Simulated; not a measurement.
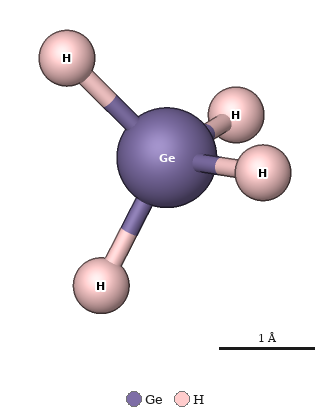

*The structure as given in the input (ball-and-stick view, seen at a tilt). Sticks mark near contacts.*

Bond lengths as drawn: Ge–H 1.53 to 1.54 Å.

Geometry relaxation, with input and output: GeH4

The run: geometry relaxation of GeH4. Method and program: RKS PBE0-D4/def2-TZVP.

### What the program printed
```
Functional definition: PBE0
  name "PBE0"
  cite "Adamo & Barone, J. Chem. Phys. 110, 6158 (1999) doi:10.1063/1.478522"
  cite "Perdew, Burke & Ernzerhof, Phys. Rev. Lett. 77, 3865 (1996) doi:10.1103/PhysRevLett.77.3865"
  parent pbe
  parameter a = 0.25
  parameter kappa = 0.804
  parameter beta = 0.06672455060314922
  exchange = (1 - a)*pbe_x(kappa = kappa, mu = beta*pi^2/3) + a*exact_x
  correlation = pbe_c(beta = beta)
577 factors; their error is unknown
mean field evaluation 1: about -56575.1726 eV, gradient 1.6e1 eV
mean field evaluation 2: about -56575.3093 eV, gradient 1.4e1 eV
mean field evaluation 4: about -56575.4191 eV, gradient 3.0e-1 eV
mean field evaluation 8: about -56575.6935 eV, gradient 1.7e-4 eV
mean field -56575.69350387 eV, -2079.1183878848 hartree, gradient 2.7e-5 eV, S^2 0.000000; 0 other end points of the search recorded, 0 dependent functions left out
the calculation of the forces begins
reference -56575.69352751 eV, -2079.1183887536 hartree; 18, 18 occupied and 54, 54 virtual orbitals, 577 factors
relax step   1: F+E_penalty+E_count = -56575.72875923 eV  Δ(F+E_penalty+E_count) = +0.000e0 eV  max|allowed force component| = 2.606e-2 eV/Å  Δτ_max = 0.0000 Å  (19 SCF iters, accepted)
these checks for a lower state are left out or cut short: starts, cluster_reference, orbital_swaps, neighbouring_geometries, increment
577 factors; their error is unknown
mean field -56575.69353354 eV, -2079.1183889752 hartree, gradient 5.5e-5 eV, S^2 0.000000; 0 other end points of the search recorded, 0 dependent functions left out
the calculation of the forces begins
reference -56575.69355718 eV, -2079.1183898440 hartree; 18, 18 occupied and 54, 54 virtual orbitals, 577 factors
relax step   2: F+E_penalty+E_count = -56575.72878890 eV  Δ(F+E_penalty+E_count) = -2.967e-5 eV  max|allowed force component| = 3.971e-3 eV/Å  Δτ_max = 0.0020 Å  (16 SCF iters, accepted)
577 factors; their error is unknown
mean field evaluation 16: about -56575.4200 eV, gradient 1.0e-1 eV
mean field -56575.69353354 eV, -2079.1183889752 hartree, gradient 5.5e-5 eV, S^2 0.000000; 1 other end points of the search recorded, 0 dependent functions left out
the calculation of the forces begins
reference -56575.69355718 eV, -2079.1183898440 hartree; 18, 18 occupied and 54, 54 virtual orbitals, 577 factors
Total energy: -56575.72881254 eV, -2079.1196854546 hartree
Atom 0 at     0.363547    -0.179436     1.108796 Å, force    -0.000131    -0.001325     0.001636 eV/Å
Atom 1 at     0.208608    -1.403257     0.196265 Å, force     0.000020     0.000190     0.002385 eV/Å
Atom 2 at     1.486719     0.718148     0.573572 Å, force     0.003470     0.001675    -0.001002 eV/Å
Atom 3 at     0.711265    -0.640799     2.530446 Å, force    -0.001553    -0.000108    -0.003971 eV/Å
Atom 4 at    -0.952138     0.609456     1.134192 Å, force    -0.001806    -0.000432     0.000953 eV/Å
Dipole moment:    -0.000043    -0.000206     0.000105 e Å
```

### Trajectory as extended XYZ (Å, eV, eV/Å), 2 frames, from step=1 to step=2
```
5
Properties=species:S:1:pos:R:3:forces:R:3 step=1 energy=-56575.72876
Ge    0.3639   -0.1778    1.1077   -0.0041  -0.0261   0.0214
H     0.2086   -1.4037    0.1978    0.0008   0.0054  -0.0038
H     1.4881    0.7184    0.5735    0.0039   0.0072  -0.0046
H     0.7105   -0.6416    2.5294   -0.0003   0.0077  -0.0095
H    -0.9530    0.6088    1.1350   -0.0003   0.0057  -0.0035
5
Properties=species:S:1:pos:R:3:forces:R:3 step=2 energy=-56575.72879
Ge    0.3635   -0.1794    1.1088   -0.0001  -0.0013   0.0016
H     0.2086   -1.4033    0.1963    0.0000   0.0002   0.0024
H     1.4867    0.7181    0.5736    0.0035   0.0017  -0.0010
H     0.7113   -0.6408    2.5304   -0.0016  -0.0001  -0.0040
H    -0.9521    0.6095    1.1342   -0.0018  -0.0004   0.0010
```

This output came from the following input.

### The input
```yaml
crystal:
  periodic: [false, false, false]
  atoms:
    - {symbol: Ge, position_ang: [0.363852, -0.177762, 1.107654]}
    - {symbol: H, position_ang: [0.208577, -1.403681, 0.197819]}
    - {symbol: H, position_ang: [1.488061, 0.718369, 0.573453]}
    - {symbol: H, position_ang: [0.710515, -0.641606, 2.529371]}
    - {symbol: H, position_ang: [-0.953003, 0.608792, 1.134974]}
basis:
  gaussian: {orbitals: def2-TZVP}
hamiltonian: {xc: pbe0, dispersion: d4}
relax: {f_tol: 0.005, max_steps: 200}
```

Run as:
```bash
dft run in.yaml --threads 4 --pin off --events-out ev --progress --plain --max-ram 9574MiB
```

### Key numbers

| quantity | value |
| --- | --- |
| outcome | converged |
| total energy | −56575.7288 eV |
| mean-field energy | −56575.6936 eV |
| dispersion energy | −0.0353 eV |
| SCF solution under orbital rotations | stable |
| largest force (length of the vector) at the end | 0.004 eV/Å |
| dipole moment | 0.00 D |
| hardware | 4 threads of Arm Neoverse V1, 23 GiB of memory available, shared host |
| wall time | 1.1 s (CPU time 3.5 s) |
| peak memory | 0.43 GiB |
